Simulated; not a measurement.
# YAl3Ag(001) (Imm2 bulk, the cell from a database of computed structures, not from a measurement, 7 atomic planes (those closer than 0.6 Å count as one), 8 Å, Al-terminated, slab composition Al5Y2Ag): simulated STM

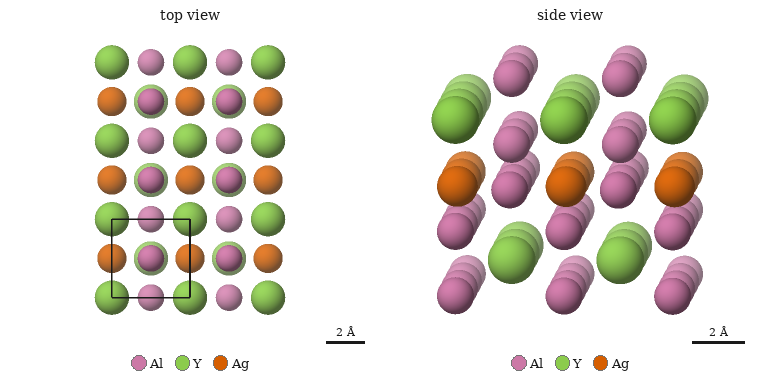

The relaxed structure from above and from the side.

Theory: DFT PBE, scalar-relativistic, plane waves, PAW. Cutoff 420 eV, 17 × 17 k-points, Gaussian smearing 0.1 eV, dipole correction. The slab is a cut without reconstruction beyond its cell, at the source's lattice constants, with its lower half held fixed and the rest relaxed. No spin polarisation. The run warns that the functional's potential is rough in the thin density of the vacuum, where the tip is; weak contrasts and barriers may feel it.

The STM signal is simulated in the Tersoff–Hamann approximation. Bias windows are sharp sums over the levels of the k mesh.

Input

```yaml
crystal:
  lattice:
    - [4.185893, 0.0, 0.0]
    - [0.0, 4.203734, 0.0]
    - [0.0, 0.0, 25.1487046179]
  atoms:
    - { symbol: Al, position: [0.0, 0.0, 0.3379895756] }
    - { symbol: "Y", position: [0.5, 0.5, 0.3873112866] }
    - { symbol: Al, position: [0.0, 0.0, 0.436846461] }
    - { symbol: Ag, position: [0.0, 0.5, 0.5002499336] }
    - { symbol: Al, position: [0.5, 0.0, 0.5006830924] }
    - { symbol: Al, position: [0.5, 0.5, 0.5649724167] }
    - { symbol: "Y", position: [0.0, 0.0, 0.6078621643] }
    - { symbol: Al, position: [0.5, 0.5, 0.6660885711] }
basis:
  ecutwfc: 420.0
  fft_grid_basis: typed
kpoints:
  mp_grid: { grid: [17, 17, 1] }
hamiltonian:
  xc: pbe
  pseudopotentials: { kind: paw }
scf:
  occupations: { method: gaussian, width: 0.1 }
output:
  forces: true
  eigenvalues: true
  band_densities:
    - { e_range: [-2.0, -1.0] }
    - { e_range: [-1.0, -0.5] }
    - { e_range: [-0.5, -0.25] }
    - { e_range: [-0.25, 0.0] }
    - { e_range: [0.0, 0.25] }
    - { e_range: [0.25, 0.5] }
    - { e_range: [0.5, 1.0] }
    - { e_range: [1.0, 1.5] }
  band_residual_tolerance: 1.0e-05
  write_potential: true
  elf: true
  write_density: true
  volumetric_format: npy
efield:
  axis: 3
  dipole_correction: true
  ramp_width: 0.04
checkpoint:
  read: start.run
  write: ck
  compress: false
  write_wavefunctions: false
  write_every: 100000
```

Run with:

```sh
dft run input.yaml --threads 1 --pin off --max-ram 2211MiB --backend cpu --events-out ev --progress --plain --runs-dir out
```

Run time of this step alone (it restarts from the relaxed density): 5.7 min on 1 thread of Arm Neoverse N1, on a shared host, peak memory 1.2 GiB.

## 1. One image

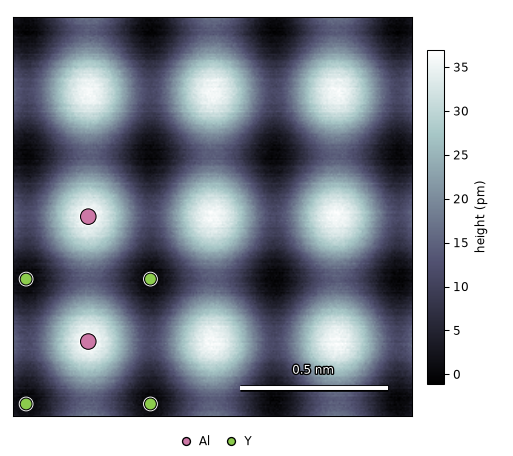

Constant-current image at a set point of 1.0 × 10⁻⁵ e/Å³ of this surface, sample bias +0.25 V. The atoms seen from above are drawn over one corner (deeper ones smaller). Noise was added to mimic a scan.

> Which atoms or sites appear bright, which dark, and how strong is the contrast?

The brightest spots lie over the top Al atoms; the darkest points are over the Y atoms 1.5 Å below the top plane. The corrugation is 36 pm at a mean tip height of 4.0 Å.

## 2. Approach curves

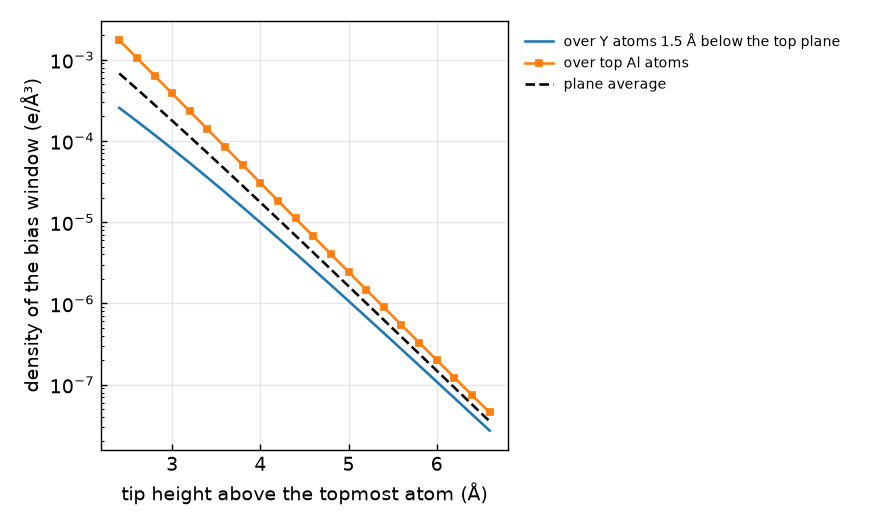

Approach curves over this surface at a sample bias of +0.50 V.

> How fast does the current decay, and what apparent barrier height does that imply?

Near 4 Å the plane average falls as exp(−2.35 z/Å), a factor of 11 per ångström, which gives an apparent barrier of 5.3 eV (0.952 eV Å² times the slope squared). The vacuum level lies 4.42 eV above zero bias. The upper edge of the window lies 3.92 eV under it. The apparent barrier is above 3.92 eV. At 4 Å the 0.25 eV of states nearest the upper edge carry 42 % of the density. The value exceeds even the 4.42 eV between the vacuum level and the deepest states of the window, so their depth alone doesn't explain it. States away from the zone centre decay faster, since their momentum along the surface adds to the barrier, and that may account for the rest.

## 3. Bias series

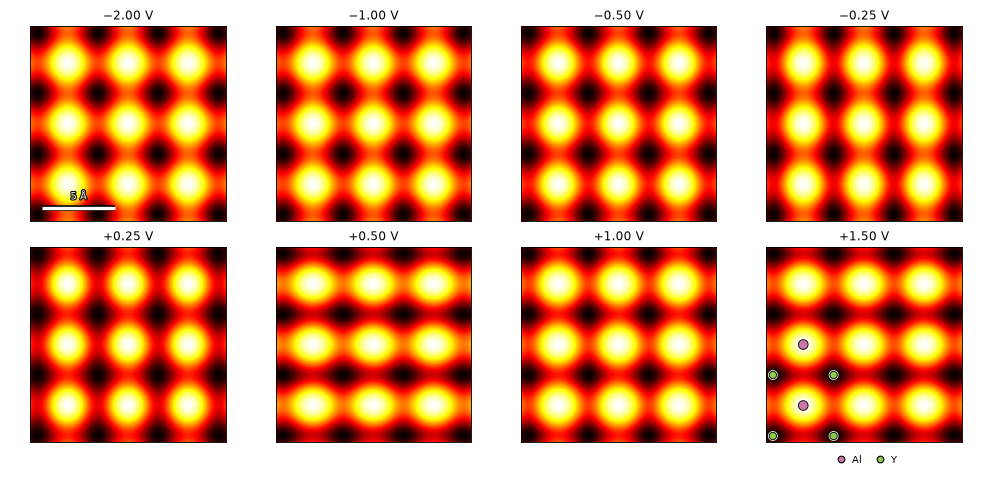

Constant-current images of this surface at 8 sample biases, each on its own colour scale; the last has the atoms seen from above drawn over one corner (deeper ones smaller).

> How do the images change with bias?

```
   bias  set point (e/Å³)  corrugation  brightest over
−2.00 V        1.2 × 10⁻⁵        26 pm    top Al atoms
−1.00 V        8.2 × 10⁻⁶        25 pm    top Al atoms
−0.50 V        4.2 × 10⁻⁶        29 pm    top Al atoms
−0.25 V        2.4 × 10⁻⁶        35 pm    top Al atoms
+0.25 V        3.1 × 10⁻⁶        29 pm    top Al atoms
+0.50 V        5.4 × 10⁻⁶        41 pm    top Al atoms
+1.00 V        1.1 × 10⁻⁵        53 pm    top Al atoms
+1.50 V        1.5 × 10⁻⁵        48 pm    top Al atoms
```

The slab has states at the Fermi level, so this model gives a current down to small biases. Its work function (top face) is 4.42 eV.
